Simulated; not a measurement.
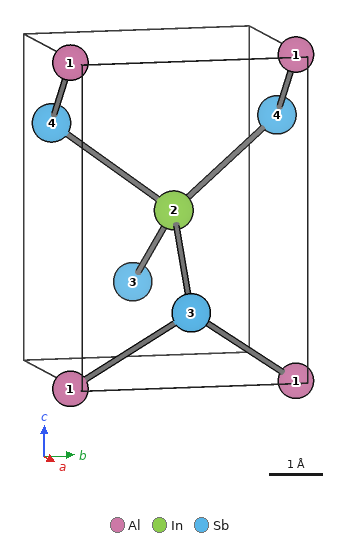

Figure 1. The input geometry (ball-and-stick view of the cell of the calculation, seen slightly off an axis; atoms are numbered from 1 in the order of the input). Near neighbours in the crystal (not all of them lie inside the picture): Al has 4 Sb at 2.69 to 2.75 Å; In has 4 Sb at 2.77 to 2.89 Å; Sb has 2 Al at 2.69 to 2.75 Å and 2 In at 2.77 to 2.89 Å.

AlInSb$_{2}$: single-point calculation

AlInSb$_{2}$ (P1, 4 atoms in the cell), computed with DFT PBEsol, scalar-relativistic, plane waves, PAW, PAW set soft_1, no spin polarisation.

The structure derives from a Materials Project entry. Figures and captions count atoms from 1; the log counts them from 0 in places.

## Output
```
Warning: [file] the record states the generating functional pbe (its physics header spells it `PBE`), which answers neither for hamiltonian.xc's functional nor for the pbesol family's — results may be inconsistent (PPs are generated against a specific XC)
Warning: [file] the record states the generating functional pbe (its physics header spells it `PBE`), which answers neither for hamiltonian.xc's functional nor for the pbesol family's — results may be inconsistent (PPs are generated against a specific XC)
Warning: [file] the record states the generating functional pbe (its physics header spells it `PBE`), which answers neither for hamiltonian.xc's functional nor for the pbesol family's — results may be inconsistent (PPs are generated against a specific XC)
Engine: dft, aarch64-unknown-linux-gnu
Pseudopotentials: kind: paw
Pseudopotential: Al, paw, valence charge 3, recommended cutoff 420 eV (normal), [file]
Pseudopotential: In, paw, valence charge 13, recommended cutoff 420 eV (normal), [file]
Pseudopotential: Sb, paw, valence charge 15, recommended cutoff 420 eV (normal), [file]
Functional definition: PBEsol
  exchange = pbesol_x
  correlation = pbesol_c
Crystal: 4 atoms, lattice volume = 126.964 Å³
Basis set: ecut = 420 eV, 2477 PW (Γ), exchange–correlation on 60×60×90 points (8 copies of the dense FFT grid, shifted against one another)
Bands: 28, of which v1, the nominal top of the filled ones, is band 23 counted from 1 (22 counted from 0)
Symmetry: 1 space group operations
Space group: P1 (ITA 1), of the structure as read, at distance tolerance 5.0e-5 Å
k-points: 196 of 384 (time reversal used)
Non-local potential: Al, projectors of the file, l = 0: 2, l = 1: 2, l = 2: 1
Non-local potential: In, projectors of the file, l = 0: 2, l = 1: 2, l = 2: 2, l = 3: 1
Non-local potential: Sb, projectors of the file, l = 0: 2, l = 1: 2, l = 2: 2, l = 3: 1
PAW form: soft (Blöchl's): semilocal exchange-correlation on the pseudo side does not see the compensation charge
PAW frozen core: Al, regenerated for the run's functional, and the local potential with it (the file was generated under x = pbe(κ = 0.804, μ = 0.2195149727645171), c = pbe(β = 0.06672455060314922))
PAW frozen core: In, regenerated for the run's functional, and the local potential with it (the file was generated under x = pbe(κ = 0.804, μ = 0.2195149727645171), c = pbe(β = 0.06672455060314922))
PAW frozen core: Sb, regenerated for the run's functional, and the local potential with it (the file was generated under x = pbe(κ = 0.804, μ = 0.2195149727645171), c = pbe(β = 0.06672455060314922))
PAW one-centre angular grid: Al, 110 points (default); XC on 64 Gauss nodes
PAW one-centre angular grid: In, 590 points (default); XC on 64 Gauss nodes
PAW one-centre angular grid: Sb, 590 points (default); XC on 64 Gauss nodes
Initial density: superposition of atomic densities (chi_scale 0.1, normalization cell, long waves kept (reshape's long-wave potential 0.01 eV rms))
Initial wavefunctions: pseudopotential atomic-orbital guess
Functional: x = pbesol(κ = 0.804, μ = 0.12345679012345678), c = pbesol(β = 0.046)
SCF iter   1: F=—  HF=-18866.640766 eV  |F-HF|=—  |Δ(HF+E_count)|=         —  Δρ=2.34e-2  dr2=6.49e-1  ethr=3.10e-3  ⟨swp⟩=7.2  Hψ=26336  notcnv=0
preconditioner: auto → Resta (q_TF=auto, 2.304 Å⁻¹)  ε∞=3.3  [insulator: Δε(μ)=0.232 eV  Ē_g=11.192 eV  σ=0.050 eV  W_gap=1.00  n_scr=28 (ndim 8)  ℏωp=16.8 eV  f_vac=0.000  D(μ)=0.00/eV (n_scr^D=0)  ε∞_Penn≈3.3]
SCF iter   2: F=—  HF=-18866.547857 eV  |F-HF|=—  |Δ(HF+E_count)|=   9.29e-2  Δρ=1.37e-2  dr2=2.35e-1  ethr=1.41e-3  ⟨swp⟩=1.9  Hψ=7308  notcnv=0  defer=7
SCF iter   3: F=—  HF=-18866.502594 eV  |F-HF|=—  |Δ(HF+E_count)|=   4.53e-2  Δρ=1.28e-3  dr2=2.38e-3  ethr=5.11e-4  ⟨swp⟩=3.0  Hψ=10587  notcnv=0  defer=195
SCF iter   4: F=—  HF=-18866.503848 eV  |F-HF|=—  |Δ(HF+E_count)|=   1.25e-3  Δρ=3.86e-4  dr2=2.60e-4  ethr=5.18e-6  ⟨swp⟩=2.0  Hψ=9801  notcnv=0  defer=195
SCF iter   5: F=—  HF=-18866.504038 eV  |F-HF|=—  |Δ(HF+E_count)|=   1.91e-4  Δρ=1.71e-4  dr2=4.38e-5  ethr=5.65e-7  ⟨swp⟩=2.0  Hψ=9801  notcnv=0  defer=195
SCF iter   6: F=—  HF=-18866.504027 eV  |F-HF|=—  |Δ(HF+E_count)|=   1.07e-5  Δρ=3.30e-5  dr2=1.46e-6  ethr=9.52e-8  ⟨swp⟩=2.0  Hψ=9873  notcnv=0  defer=195
SCF iter   7: F=—  HF=-18866.504029 eV  |F-HF|=—  |Δ(HF+E_count)|=   1.75e-6  Δρ=9.53e-6  dr2=1.73e-7  ethr=3.18e-9  ⟨swp⟩=2.0  Hψ=7852  notcnv=0  defer=195
SCF iter   8: F=-18866.504029 eV  HF=-18866.504029 eV  |F-HF|=2.76e-9  |Δ(HF+E_count)|=  8.33e-10  Δρ=2.43e-6  dr2=1.01e-8  ethr=2.17e-10  ⟨swp⟩=14.9  Hψ=44898  notcnv=0
SCF 1 converged in 8 iterations: F = -18866.504029 eV  dr2 = 1.01e-8
  greatest PAW one-centre occupation: 0.996 electrons in one spin orbital (limit 2), on the Sb atom at site 3 (counted from 0), in its partial waves of l = 2
SCF converged after 8 iterations
Free energy (F): -18866.504029 eV
Harris-Foulkes:  -18866.504029 eV  (|F-HF|=2.76e-9)
Internal energy: -18866.504029 eV  (E = F + TS)
E sigma→0 (E₀):  -18866.504029 eV
Entropy (-TS):   -0.000000 eV (-0.000 meV/atom)
Fermi energy:    7.080099 eV
--- Per-component energies (eV) ---
  E_band       = -469.634271
  E_kinetic    = 566.590120
  E_local      = -5143.781289  (includes V_loc(G=0)·N_el)
  E_nonlocal   = 1123.564175
  E_hartree    = 2142.001666
  E_xc         = -372.811040
  E_vxc        = -297.284923  (∫ρ·V_xc dr)
  E_paw        = -13534.280894  (= ΣΔE_a)
  E_vpaw       = -1002.726730  (= ΣTr[D̂ρ^β])
  E_aug_tail   = 0.000400  (compensation charges beyond the density's cutoff)
  E_ewald      = -3648.705920
  E_core_change = 0.918753  (= ΣΔE_core)
  E_smearing   = -0.000000  (= −TS)
  E_closure    = -0.000000  (closes the sum)
  Σ components = -18866.504029   (vs F -18866.504029, Δ=0.00e0)
--- Forces (eV/Å), atoms counted from 1 ---
  atom   1  Al     0.17938137     0.01112059     0.30928309
  atom   2  In    -0.36201664    -0.03053772     0.42815690
  atom   3  Sb    -0.34384968     0.09350941    -0.40353847
  atom   4  Sb     0.52648337    -0.07409320    -0.33390338
  max |Σ_I F_I| component: 1.86e-6 eV/Å
--- Stress (GPa, compression-positive) ---
       -0.697292       0.177260      -0.529752
        0.177261      -1.892895       0.096489
       -0.529752       0.096489      -0.997081
  P = ⅓ Tr σ = -1.1958 GPa (-11.958 kbar)
--- Band table (eV; the first three rows and the last of 196) ---
  k-point 0: bands = ["-21.6267", "-21.6003", "-21.5933", "-21.5787", "-21.5697", "-21.5665", "-21.5651", "-21.5630", "-21.5588", "-21.5485", "-7.6599", "-7.6207", "-7.5924", "-7.5640", "-7.5514", "-3.8722", "-1.9275", "1.1321", "4.4446", "4.6920", "6.1870", "6.7249", "6.9595", "7.2007", "7.9276", "8.4166", "9.7465", "9.7960"]
  k-point 1: bands = ["-21.6267", "-21.6003", "-21.5933", "-21.5787", "-21.5696", "-21.5664", "-21.5650", "-21.5632", "-21.5588", "-21.5485", "-7.6601", "-7.6207", "-7.5925", "-7.5638", "-7.5514", "-3.7888", "-2.1623", "1.4758", "4.5222", "4.7751", "5.7137", "6.1194", "6.6554", "7.7988", "8.2856", "8.4287", "9.5568", "10.1543"]
  k-point 2: bands = ["-21.6267", "-21.6004", "-21.5933", "-21.5787", "-21.5696", "-21.5664", "-21.5647", "-21.5636", "-21.5588", "-21.5485", "-7.6607", "-7.6209", "-7.5927", "-7.5632", "-7.5513", "-3.5445", "-2.6511", "2.2806", "4.4536", "4.8763", "5.0128", "5.7639", "6.1020", "8.0663", "8.4189", "8.9729", "9.3519", "11.0457"]
  k-point 195: bands = ["-21.6260", "-21.5982", "-21.5939", "-21.5781", "-21.5699", "-21.5664", "-21.5627", "-21.5616", "-21.5584", "-21.5483", "-7.6752", "-7.6361", "-7.5727", "-7.5703", "-7.5494", "-1.9331", "-1.8809", "1.2998", "1.3819", "3.6724", "3.8769", "4.0989", "4.1592", "9.7850", "9.8319", "10.8271", "10.8648", "11.1252"]
```

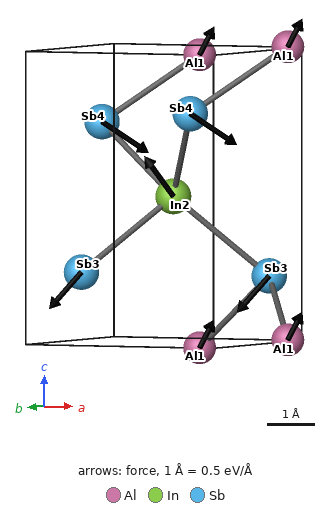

Figure 2. Forces on the atoms as black arrows (ball-and-stick view of the cell of the calculation, seen at an oblique angle; atoms are numbered from 1 in the order of the input). The largest act on Sb4 (0.63 eV/Å); In2 (0.56 eV/Å); Sb3 (0.54 eV/Å); Al1 (0.36 eV/Å). The geometry is not a stationary point of this energy.

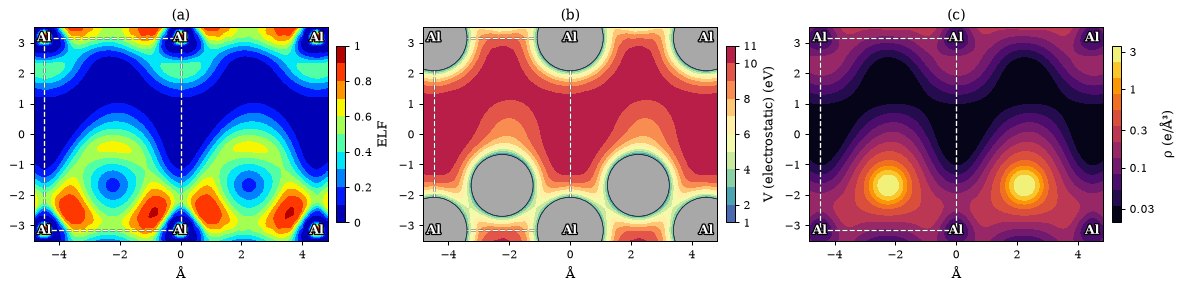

Figure 3. (a) ELF; (b) electrostatic potential (local pseudopotential plus Hartree) felt by an electron; (c) valence pseudo-density on the (100) plane of the conventional cell. Grey discs, where drawn, cover atomic cores. The section cuts through Al sites. Away from the nuclei the density in this plane falls to 0.01 e/Å³ at its lowest. Outside the cores the potential energy rises away from the atoms and is highest about 2.7 Å from the nearest atoms; outside the discs it spans about 10 eV, and its zero is arbitrary. In a PAW calculation such maps are meaningful between the atoms, not at the nuclei.

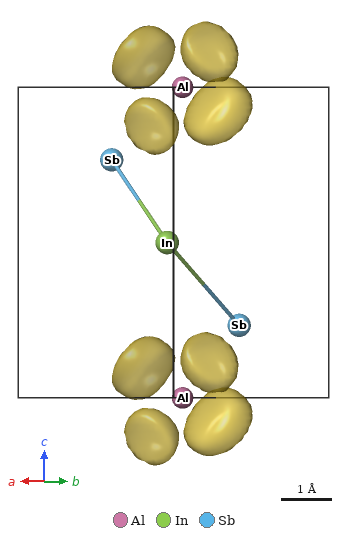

Figure 4. Isosurface of the electron localisation function at 0.75 (yellow), seen along [110]. Only the valence region is drawn (cores and ρ < 0.01 e/Å³ removed). Sticks mark near contacts. The outline is the cell set on symmetry axes. The ELF exceeds this value in four regions between bonded Al–Sb atoms (shared pairs), counted in one cell of 4 atoms. Along the contacts the grid gives the following. In–Sb (2.77 Å): the ELF is about 0.60 at the midpoint.

This output came from the following input.

## Input file
```yaml
crystal:
  lattice:
    - [4.4780919091, 0.0, 0.0]
    - [0.0, 4.4780919091, 0.0]
    - [0.0, 0.0, 6.3313295944]
  atoms:
    - { symbol: Al, position: [-0.0875372833, -0.0291865381, 0.0] }
    - { symbol: In, position: [0.5607117668, 0.5202424182, 0.5] }
    - { symbol: Sb, position: [0.048301308, 0.4712747581, 0.2335565956] }
    - { symbol: Sb, position: [0.4138462522, 0.0161045432, 0.7664434044] }
basis:
  ecutwfc: 420
kpoints:
  mp_grid: { grid: [8, 8, 6] }
hamiltonian:
  xc: pbesol
  pseudopotentials: { kind: paw, paw: { folder: soft_1 } }
scf:
  occupations: { method: gaussian, width: 0.05 }
output:
  forces: true
  stress: true
  eigenvalues: true
  write_density: true
  write_potential: true
  elf: true
  volumetric_format: npy
```

Run as:
```bash
dft run input.yaml --threads 1 --pin off --max-ram 2048MiB --backend cpu --events-out ev --progress --plain --runs-dir out
```

## Summary

```json
{"quantity": "outcome", "value": "converged"}
{"quantity": "space group (tolerance 0.01 Å)", "value": "P1 (1)"}
{"quantity": "electrons treated", "value": "46"}
{"quantity": "free energy", "value": "−18866.5040 eV"}
{"quantity": "Fermi energy", "value": "7.080 eV"}
{"quantity": "gap on the k-point mesh", "value": "0.24 eV"}
{"quantity": "pressure", "value": "−1.20 GPa"}
{"quantity": "largest force (length of the vector)", "value": "0.628 eV/Å"}
{"quantity": "hardware", "value": "1 thread of Arm Neoverse N1, 98 GiB of memory available, shared host"}
{"quantity": "wall time", "value": "2.7 min"}
{"quantity": "peak memory", "value": "0.7 GiB"}
```

## Notes

The program warns: the PAW datasets were made with another functional.
